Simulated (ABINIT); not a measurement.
# BaTiO3 (Pm-3m): G0W0 with and without spin-orbit coupling

Is the spin-orbit change of the gap of BaTiO3 (Pm-3m) the same in DFT and in GW?

Main program and level: ABINIT 10.8.3; PBE and many-body steps on it, plane waves.

**Experimental background.**

- Gap 3.28 eV: optical gap from first-derivative diffuse reflectance spectrum; UV-vis diffuse reflectance; powder (commercial cubic reference powder, crystallite size 31.8 nm) (“Influence of Rapid Heat Treatment on the Photocatalytic Activity and Stability of Barium Titanates Against a Broad Range of Pollutants”, 2024, pmc:11596716).

- Gap 3.2 eV: optical gap from first-derivative diffuse reflectance spectrum; UV-vis diffuse reflectance; powder (“Influence of Rapid Heat Treatment on the Photocatalytic Activity and Stability of Barium Titanates Against a Broad Range of Pollutants”, 2024, pmc:11596716).

## Step 1: The starting structure

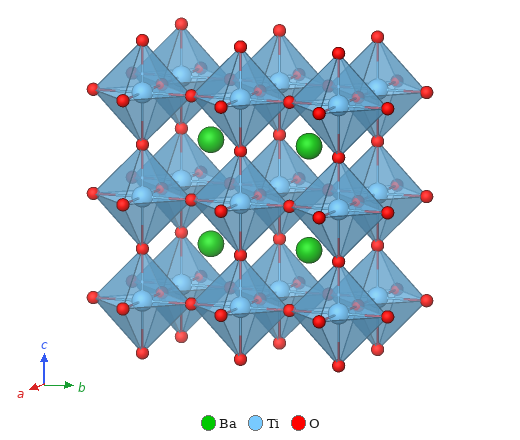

The cell as given, slightly off an axis (barium green, titanium blue, oxygen red). 1×2×2 cells are drawn. Some periodic images of atoms are drawn too.

The cell and positions come from the Crystallography Open Database and are kept as given unless a step says otherwise. Spin-orbit coupling is left out unless a step names it.

## Step 2: Empty states on the mesh, 4×4×4 mesh, 93 bands

This step: ABINIT 10.8.3; DFT, PBE, plane waves, norm-conserving pseudopotentials.

The sums over transitions need many empty states on a uniform mesh; this step solves for them.

The input, run.abi:

```
acell 3*1.0 Angstrom
rprim 
  4.006000000000 0.000000000000 0.000000000000
  0.000000000000 4.006000000000 0.000000000000
  0.000000000000 0.000000000000 4.006000000000
ntypat 3
znucl 56 22 8
natom 5
typat 1 2 3 3 3
xred 
  0.500000000000 0.500000000000 0.500000000000
  0.000000000000 0.000000000000 0.000000000000
  0.500000000000 0.000000000000 0.000000000000
  0.000000000000 0.500000000000 0.000000000000
  0.000000000000 0.000000000000 0.500000000000
pp_dirpath "pseudos"
pseudos "Ba.upf, Ti.upf, O.upf"
ecut 38
ngkpt 4 4 4
nshiftk 1
shiftk 0 0 0
kptopt 1
chksymbreak 0
iscf -2
irdden 1
istwfk *1
nband 93
nbdbuf 8
tolwfr 1e-09
nstep 60
prtvol 0
indata_prefix "in"
outdata_prefix "out"
tmpdata_prefix "tmp"
```

Started as:

```bash
OMP_NUM_THREADS=1 mpirun -n 8 abinit run.abi > log
```

Numbers of over 12 decimals in the logs are rounded to 6 here.

Output:

```text
.Version 10.8.3 of ABINIT. v10.8.2 released Aug 2026.

 Symmetries : space group Pm -3 m (#221); Bravais cP (primitive cubic)
[... echo of the input left out ...]
== DATASET  1 ==================================================================
-   mpi_nproc: 8, omp_nthreads: 1 (-1 if OMP is not activated)
-    --> not optimal distribution: autoparal keyword recommended in input file <--

--- !DatasetInfo
iteration_state: {dtset: 1, }
dimensions: {natom: 5, nkpt: 10, mband: 93, nsppol: 1, nspinor: 1, nspden: 1, mpw: 4945, }
cutoff_energies: {ecut:  38.0, pawecutdg:  -1.0, }
[...]
1.83301    1.84900    1.84900    1.86086    1.86086    1.86086    1.87626    1.87626
   1.87626    1.92694    1.92694    1.92694    2.03169    2.03170    2.03172    2.04970
   2.04971    2.06472    2.06534    2.06552    2.08156
 prteigrs : prtvol=0 or 1, do not print more k-points.

== END DATASET(S) ==============================================================
================================================================================

 -outvars: echo values of variables after computation  --------
            nband          93
             nkpt          10
          spgroup         221
 [... the other variables as echoed above ...]

 Calculation completed.
```

Wall time 27 s (8 MPI ranks of INTEL XEON PLATINUM 8581C at 2.10GHz (Emerald Rapids), shared host); peak memory 0.66 GiB; 3.5 min of CPU time.

Numbers from this step:

| Item | Value |
| --- | --- |
| gap | 1.795 eV |
| k of the valence top | 0.5, 0.5, 0.5 |
| k of the conduction bottom | 0, 0, 0 |
| least direct gap | 1.934 eV |
| k points computed | 10 |
| lowest point of the top converged band, above the valence top | 48.69 eV |

On this mesh the gap is 1.795 eV.

The density comes from a self-consistent run that is not shown.

## Step 3: Screening, 4×4×4 mesh, 85 bands, screening to 108.8 eV

The RPA dielectric matrix is built and inverted for each q.

This step: RPA screening on PBE, plane waves, norm-conserving pseudopotentials.

run.abi, as its differences from that of step 2:

```diff
@@ -23,10 +23,11 @@
 chksymbreak 0
-iscf -2
-irdden 1
 istwfk *1
-nband 93
-nbdbuf 8
-tolwfr 1e-09
-nstep 60
-prtvol 0
+occopt 1
+irdwfk 1
+optdriver 3
+nband 85
+ecuteps 4
+inclvkb 0
+awtr 1
+symchi 1
 indata_prefix "in"
```

Output:

```text
.Version 10.8.3 of ABINIT. v10.8.2 released Aug 2026.

 Symmetries : space group Pm -3 m (#221); Bravais cP (primitive cubic)
[... echo of the input left out ...]
== DATASET  1 ==================================================================
-   mpi_nproc: 8, omp_nthreads: 1 (-1 if OMP is not activated)

--- !DatasetInfo
iteration_state: {dtset: 1, }
dimensions: {natom: 5, nkpt: 10, mband: 85, nsppol: 1, nspinor: 1, nspden: 1, mpw: 4945, }
cutoff_energies: {ecut:  38.0, pawecutdg:  -1.0, }
electrons: {nelect:   4.00000000E+01, charge:   0.00000000E+00, occopt:   1.00000000E+00, tsmear:   1.00000000E-02, }

 SCREENING: Calculation of the susceptibility and dielectric matrices

 Based on a program developped by R.W. Godby, V. Olevano, G. Onida, and L. Reining.
 Incorporated in ABINIT by V. Olevano, G.-M. Rignanese, and M. Torrent.
.Using double precision arithmetic ; gwpc =  8

[... cell and pseudopotentials left out ...]
--------------------------------------------------------------------------------

 ==== K-mesh for the wavefunctions ====
 Number of points in the irreducible wedge :    10
[... list of points left out ...]
 Together with 48 symmetry operations and time-reversal symmetry
 yields    64 points in the full Brillouin Zone.

 ==== Q-mesh for the screening function ====
 Number of points in the irreducible wedge :    10
[... list of points left out ...]
 Together with 48 symmetry operations and time-reversal symmetry
 yields    64 points in the full Brillouin Zone.

 setmesh: FFT mesh size selected  =    27x   27x   27
          total number of points  =        19683

 vcoul_init : cutoff-mode = AUXILIARY_FUNCTION
 q-points for optical limit:   1
     1)      0.000010    0.000020    0.000030

- screening: taking advantage of time-reversal symmetry
- Maximum band index for partially occupied states nbvw = 20
- Remaining bands to be divided among processors   nbcw = 65
- Number of bands treated by each node ~8

 Number of electrons calculated from density =   40.0000; Expected =   40.0000
 average of density, n =  0.092200
 r_s =    1.3732
 omega_plasma =   29.2901 [eV]

 calculating chi0 at frequencies [eV] :
  1    0.000000E+00    0.000000E+00
  2    0.000000E+00    2.929010E+01

--------------------------------------------------------------------------------
  q-point number  1        q = ( 0.000000, 0.000000, 0.000000) [r.l.u.]
--------------------------------------------------------------------------------
[... chi0 elements left out ...]
 For q-point:  0.000010 0.000020 0.000030
  dielectric constant =   7.8745
  dielectric constant without local fields =   8.3436

  Average fulfillment of the sum rule on Im[epsilon] for q-point    1 :     54.23  [%]
[... wings left out ...]
  q-point number  2        q = ( 0.250000, 0.000000, 0.000000) [r.l.u.]
--------------------------------------------------------------------------------
[... chi0 elements left out ...]
  Average fulfillment of the sum rule on Im[epsilon] for q-point    2 :     69.43  [%]

 [... 8 further q-points ...]
```

Run time: 20 s. Hardware: 8 MPI ranks; peak memory 1.5 GiB.

This step gave:

```yaml
eps_infinity_with_local_fields_on_this_mesh_along_the_program_s_q_direction: 7.875
the_same_without_local_fields: 8.344
plasma_frequency: 29.29 eV
plane_waves_in_the_screening_matrix: 171
```

Local fields lower ε∞ by 6 %. On a Γ-centred mesh this coarse the value itself is usually too large, while a short band sum pulls it down.

## Step 4: Scalar-relativistic

The self-energy is evaluated for the states that the input lists, and the levels follow from it, in one-shot runs by the linearised quasiparticle equation.

This step: G0W0 on PBE, plane waves, norm-conserving pseudopotentials.

run.abi, as its differences from that of step 3:

```diff
@@ -26,8 +26,21 @@
 irdwfk 1
-optdriver 3
+optdriver 4
 nband 85
+gwcalctyp 0
+ecutsigx 38
+symsigma 1
+nkptgw 4
+kptgw 
+  0.5000000000 0.5000000000 0.5000000000
+  0.0000000000 0.0000000000 0.0000000000
+  0.5000000000 0.0000000000 0.0000000000
+  0.5000000000 0.5000000000 0.0000000000
+bdgw 
+  18 23
+  18 23
+  19 23
+  18 22
 ecuteps 4
-inclvkb 0
-awtr 1
-symchi 1
+irdscr 1
+ppmodel 1
 indata_prefix "in"
```

Output:

```text
.Version 10.8.3 of ABINIT. v10.8.2 released Aug 2026.

 Symmetries : space group Pm -3 m (#221); Bravais cP (primitive cubic)
[... echo of the input left out ...]
== DATASET  1 ==================================================================
-   mpi_nproc: 8, omp_nthreads: 1 (-1 if OMP is not activated)

--- !DatasetInfo
iteration_state: {dtset: 1, }
dimensions: {natom: 5, nkpt: 10, mband: 85, nsppol: 1, nspinor: 1, nspden: 1, mpw: 4945, }
cutoff_energies: {ecut:  38.0, pawecutdg:  -1.0, }
electrons: {nelect:   4.00000000E+01, charge:   0.00000000E+00, occopt:   1.00000000E+00, tsmear:   1.00000000E-02, }

 SIGMA: Calculation of the GW corrections

 Based on a program developped by R.W. Godby, V. Olevano, G. Onida, and L. Reining.
 Incorporated in ABINIT by V. Olevano, G.-M. Rignanese, and M. Torrent.
.Using double precision arithmetic ; gwpc =  8

[... cell and pseudopotentials left out ...]
--------------------------------------------------------------------------------

 ==== K-mesh for the wavefunctions ====
 Number of points in the irreducible wedge :    10
[... list of points left out ...]
 Together with 48 symmetry operations and time-reversal symmetry
 yields    64 points in the full Brillouin Zone.

 ==== Q-mesh for screening function ====
 Number of points in the irreducible wedge :    10
[... list of points left out ...]
 Together with 48 symmetry operations and time-reversal symmetry
 yields    64 points in the full Brillouin Zone.

 vcoul_init : cutoff-mode = AUXILIARY_FUNCTION
 q-points for optical limit:   1
     1)      0.000010    0.000020    0.000030
 setmesh: FFT mesh size selected  =    45x   45x   45
          total number of points  =        91125

 Number of electrons calculated from density =   40.0000; Expected =   40.0000
 average of density, n =  0.092200
 r_s =    1.3732
 omega_plasma =   29.2901 [eV]

 === KS Band Gaps ===
  >>>> For spin  1
   Minimum direct gap =   1.9341 [eV], located at k-point      :   0.0000  0.0000  0.0000
   Fundamental gap    =   1.7945 [eV], Top of valence bands at :   0.5000  0.5000  0.5000
                                       Bottom of conduction at :   0.0000  0.0000  0.0000
 SIGMA fundamental parameters:
 PLASMON POLE MODEL  1
 number of plane-waves for SigmaX                 4945
 number of plane-waves for SigmaC and W            171
 number of plane-waves for wavefunctions          4945
 number of bands                                    85
 number of independent spin polarizations            1
 number of spinorial components                      1
 number of k-points in IBZ                          10
 number of q-points in IBZ                          10
 number of symmetry operations                      48
 number of k-points in BZ                           64
 number of q-points in BZ                           64
 number of frequencies for dSigma/dE                 9
 frequency step for dSigma/dE [eV]                0.25
 number of omega for Sigma on real axis              0
 max omega for Sigma on real axis  [eV]           0.00
 zcut for avoiding poles [eV]                     0.10

 EPSILON^-1 parameters (SCR file):
 dimension of the eps^-1 matrix on file            171
 dimension of the eps^-1 matrix used               171
 number of plane-waves for wavefunctions          4945
 number of bands                                    85
 number of q-points in IBZ                          10
 number of frequencies                               2
 number of real frequencies                          1
 number of imag frequencies                          1

 matrix elements of self-energy operator (all in [eV])

 Perturbative Calculation

--- !SelfEnergy_ee
iteration_state: {dtset: 1, }
kpoint     : [   0.500,    0.500,    0.500, ]
spin       : 1
KS_gap     :    4.198
QP_gap     :    5.946
Delta_QP_KS:    1.748
data: !SigmaeeData |
     Band     E0 <VxcDFT>   SigX SigC(E0)      Z dSigC/dE  Sig(E)    E-E0       E
       18   6.598 -19.983 -25.021   5.318   0.763  -0.311 -19.770   0.213   6.811
       19   6.598 -19.983 -25.021   5.318   0.763  -0.311 -19.770   0.213   6.811
       20   6.598 -19.983 -25.021   5.318   0.763  -0.311 -19.770   0.213   6.811
       21  10.796 -21.916 -13.166  -6.081   0.735  -0.361 -19.954   1.961  12.757
       22  10.796 -21.916 -13.166  -6.081   0.735  -0.361 -19.954   1.961  12.757
       23  10.796 -21.916 -13.166  -6.081   0.735  -0.361 -19.954   1.961  12.757

--- !SelfEnergy_ee
iteration_state: {dtset: 1, }
kpoint     : [   0.000,    0.000,    0.000, ]
spin       : 1
KS_gap     :    1.934
QP_gap     :    3.364
Delta_QP_KS:    1.430
data: !SigmaeeData |
     Band     E0 <VxcDFT>   SigX SigC(E0)      Z dSigC/dE  Sig(E)    E-E0       E
[...]
--- !SelfEnergy_ee
iteration_state: {dtset: 1, }
kpoint     : [   0.500,    0.000,    0.000, ]
spin       : 1
KS_gap     :    2.648
QP_gap     :    4.237
Delta_QP_KS:    1.590
data: !SigmaeeData |
     Band     E0 <VxcDFT>   SigX SigC(E0)      Z dSigC/dE  Sig(E)    E-E0       E
[...]
--- !SelfEnergy_ee
iteration_state: {dtset: 1, }
kpoint     : [   0.500,    0.500,    0.000, ]
spin       : 1
KS_gap     :    3.607
QP_gap     :    5.317
Delta_QP_KS:    1.710
data: !SigmaeeData |
     Band     E0 <VxcDFT>   SigX SigC(E0)      Z dSigC/dE  Sig(E)    E-E0       E
[...]
20   6.524 -19.809 -24.847   5.291   0.763  -0.310 -19.615   0.194   6.718
       21  10.132 -21.428 -13.320  -5.579   0.753  -0.329 -19.525   1.904  12.035
       22  10.132 -21.428 -13.320  -5.579   0.753  -0.329 -19.525   1.904  12.035

== END DATASET(S) ==============================================================
================================================================================

 -outvars: echo values of variables after computation  --------
           etotal      0.0000000000E+00
            nband          85
             nkpt          10
          spgroup         221
 [... the other variables as echoed above ...]

 Calculation completed.
```

Run time: 9.9 s. Hardware: 8 MPI ranks; peak memory 1.4 GiB.

Numbers from this step:

| Item | Value |
| --- | --- |
| G0W0 gap on the mesh | 3.218 eV |
| starting gap on the mesh | 1.795 eV |
| k of the valence top | 0.5, 0.5, 0.5 |
| k of the conduction bottom | 0, 0, 0 |
| Z at the valence top | 0.763 |
| Z at the conduction bottom | 0.779 |
| least direct G0W0 gap on the computed points | 3.364 eV |

The gap on the mesh goes from 1.79 eV to 3.22 eV, a correction of +1.42 eV.

## Step 5: Empty states on the mesh, 4×4×4 mesh, 186 bands

This step: DFT, PBE with spin-orbit coupling, plane waves, norm-conserving pseudopotentials.

run.abi, as its differences from that of step 4:

```diff
@@ -18,2 +18,3 @@
 ecut 38
+nspinor 2
 ngkpt 4 4 4
@@ -23,24 +24,10 @@
 chksymbreak 0
+iscf -2
+irdden 1
 istwfk *1
-occopt 1
-irdwfk 1
-optdriver 4
-nband 85
-gwcalctyp 0
-ecutsigx 38
-symsigma 1
-nkptgw 4
-kptgw 
-  0.5000000000 0.5000000000 0.5000000000
-  0.0000000000 0.0000000000 0.0000000000
-  0.5000000000 0.0000000000 0.0000000000
-  0.5000000000 0.5000000000 0.0000000000
-bdgw 
-  18 23
-  18 23
-  19 23
-  18 22
-ecuteps 4
-irdscr 1
-ppmodel 1
+nband 186
+nbdbuf 16
+tolwfr 1e-09
+nstep 60
+prtvol 0
 indata_prefix "in"
```

Output:

```text
.Version 10.8.3 of ABINIT. v10.8.2 released Aug 2026.

 Symmetries : space group Pm -3 m (#221); Bravais cP (primitive cubic)
[... echo of the input left out ...]
== DATASET  1 ==================================================================
-   mpi_nproc: 8, omp_nthreads: 1 (-1 if OMP is not activated)
-    --> not optimal distribution: autoparal keyword recommended in input file <--

--- !DatasetInfo
iteration_state: {dtset: 1, }
dimensions: {natom: 5, nkpt: 10, mband: 186, nsppol: 1, nspinor: 2, nspden: 1, mpw: 4945, }
cutoff_energies: {ecut:  38.0, pawecutdg:  -1.0, }
[...]
2.02871    2.02871    2.03313    2.03313    2.03313    2.03313    2.04965    2.04965
   2.04965    2.04965    2.06432    2.06432    2.06433    2.06433    2.06540    2.06540
   2.08155    2.08163
 prteigrs : prtvol=0 or 1, do not print more k-points.

== END DATASET(S) ==============================================================
================================================================================

 -outvars: echo values of variables after computation  --------
            nband         186
             nkpt          10
          spgroup         221
 [... the other variables as echoed above ...]

 Calculation completed.
```

Run time: 3.7 min. Hardware: 8 MPI ranks; peak memory 1 GiB.

Numbers from this step:

```yaml
gap: 1.762 eV
k_of_the_valence_top: 0.5, 0.5, 0.5
k_of_the_conduction_bottom: 0, 0, 0
least_direct_gap: 1.859 eV
k_points_computed: 10
lowest_point_of_the_top_converged_band_above_the_valence_top: 48.59 eV
```

On this mesh the gap is 1.762 eV.

The density comes from a self-consistent run that is not shown, made with spin-orbit coupling and fully relativistic files.

## Step 6: Screening, 4×4×4 mesh, 170 bands, screening to 108.8 eV

This step: RPA screening on PBE with spin-orbit coupling, plane waves, norm-conserving pseudopotentials.

run.abi, as its differences from that of step 5:

```diff
@@ -24,10 +24,11 @@
 chksymbreak 0
-iscf -2
-irdden 1
 istwfk *1
-nband 186
-nbdbuf 16
-tolwfr 1e-09
-nstep 60
-prtvol 0
+occopt 1
+irdwfk 1
+optdriver 3
+nband 170
+ecuteps 4
+inclvkb 0
+awtr 1
+symchi 1
 indata_prefix "in"
```

Output:

```text
.Version 10.8.3 of ABINIT. v10.8.2 released Aug 2026.

 Symmetries : space group Pm -3 m (#221); Bravais cP (primitive cubic)
[... echo of the input left out ...]
== DATASET  1 ==================================================================
-   mpi_nproc: 8, omp_nthreads: 1 (-1 if OMP is not activated)

--- !DatasetInfo
iteration_state: {dtset: 1, }
dimensions: {natom: 5, nkpt: 10, mband: 170, nsppol: 1, nspinor: 2, nspden: 1, mpw: 4945, }
cutoff_energies: {ecut:  38.0, pawecutdg:  -1.0, }
electrons: {nelect:   4.00000000E+01, charge:   0.00000000E+00, occopt:   1.00000000E+00, tsmear:   1.00000000E-02, }

 SCREENING: Calculation of the susceptibility and dielectric matrices

 Based on a program developped by R.W. Godby, V. Olevano, G. Onida, and L. Reining.
 Incorporated in ABINIT by V. Olevano, G.-M. Rignanese, and M. Torrent.
.Using double precision arithmetic ; gwpc =  8

[... cell and pseudopotentials left out ...]
--------------------------------------------------------------------------------

 ==== K-mesh for the wavefunctions ====
 Number of points in the irreducible wedge :    10
[... list of points left out ...]
 Together with 48 symmetry operations and time-reversal symmetry
 yields    64 points in the full Brillouin Zone.

 ==== Q-mesh for the screening function ====
 Number of points in the irreducible wedge :    10
[... list of points left out ...]
 Together with 48 symmetry operations and time-reversal symmetry
 yields    64 points in the full Brillouin Zone.

 setmesh: FFT mesh size selected  =    27x   27x   27
          total number of points  =        19683

 vcoul_init : cutoff-mode = AUXILIARY_FUNCTION
 q-points for optical limit:   1
     1)      0.000010    0.000020    0.000030

- screening: taking advantage of time-reversal symmetry
- Maximum band index for partially occupied states nbvw = 40
- Remaining bands to be divided among processors   nbcw = 130
- Number of bands treated by each node ~16

 Number of electrons calculated from density =   40.0000; Expected =   40.0000
 average of density, n =  0.092200
 r_s =    1.3732
 omega_plasma =   29.2901 [eV]

 calculating chi0 at frequencies [eV] :
  1    0.000000E+00    0.000000E+00
  2    0.000000E+00    2.929010E+01

--------------------------------------------------------------------------------
  q-point number  1        q = ( 0.000000, 0.000000, 0.000000) [r.l.u.]
--------------------------------------------------------------------------------
[... chi0 elements left out ...]
 For q-point:  0.000010 0.000020 0.000030
  dielectric constant =   7.9304
  dielectric constant without local fields =   8.4009

  Average fulfillment of the sum rule on Im[epsilon] for q-point    1 :     54.25  [%]
[... wings left out ...]
  q-point number  2        q = ( 0.250000, 0.000000, 0.000000) [r.l.u.]
--------------------------------------------------------------------------------
[... chi0 elements left out ...]
  Average fulfillment of the sum rule on Im[epsilon] for q-point    2 :     69.66  [%]

 [... 8 further q-points ...]
```

Wall time 2.8 min (8 MPI ranks); peak memory 4.1 GiB; 23 min of CPU time.

Numbers from this step:

```yaml
eps_infinity_with_local_fields_on_this_mesh_along_the_program_s_q_direction: 7.930
the_same_without_local_fields: 8.401
plasma_frequency: 29.29 eV
plane_waves_in_the_screening_matrix: 171
```

(Part 1 of 2 ends here.)

[Paths, hosts, dates, memory and timing lines, banners, echoed tables and standing remarks are left out of the program output.]

[Logs are printed without paths, hosts, clocks, repeated set-up lines and the standing remarks that a program may print on its own settings, such as how far it seeks lower states.]

[Runs of the session that timed out or met a known fault of the program may be left out.]

[Hosts, paths, dates, database ids (printed as entryN), source tags and the programs' standing remarks are cut or masked in the printed files.]

[G0W0 gaps are taken among the corrected bands and points alone; a level outside them can change the order at an edge.]

[Where the unnamed code stands beside ABINIT at settings called matched, ABINIT's density can come from a denser mesh and the files from another edition; pairs whose starting gaps differed by over 0.03 eV were left out, so agreement reads better than it is.]
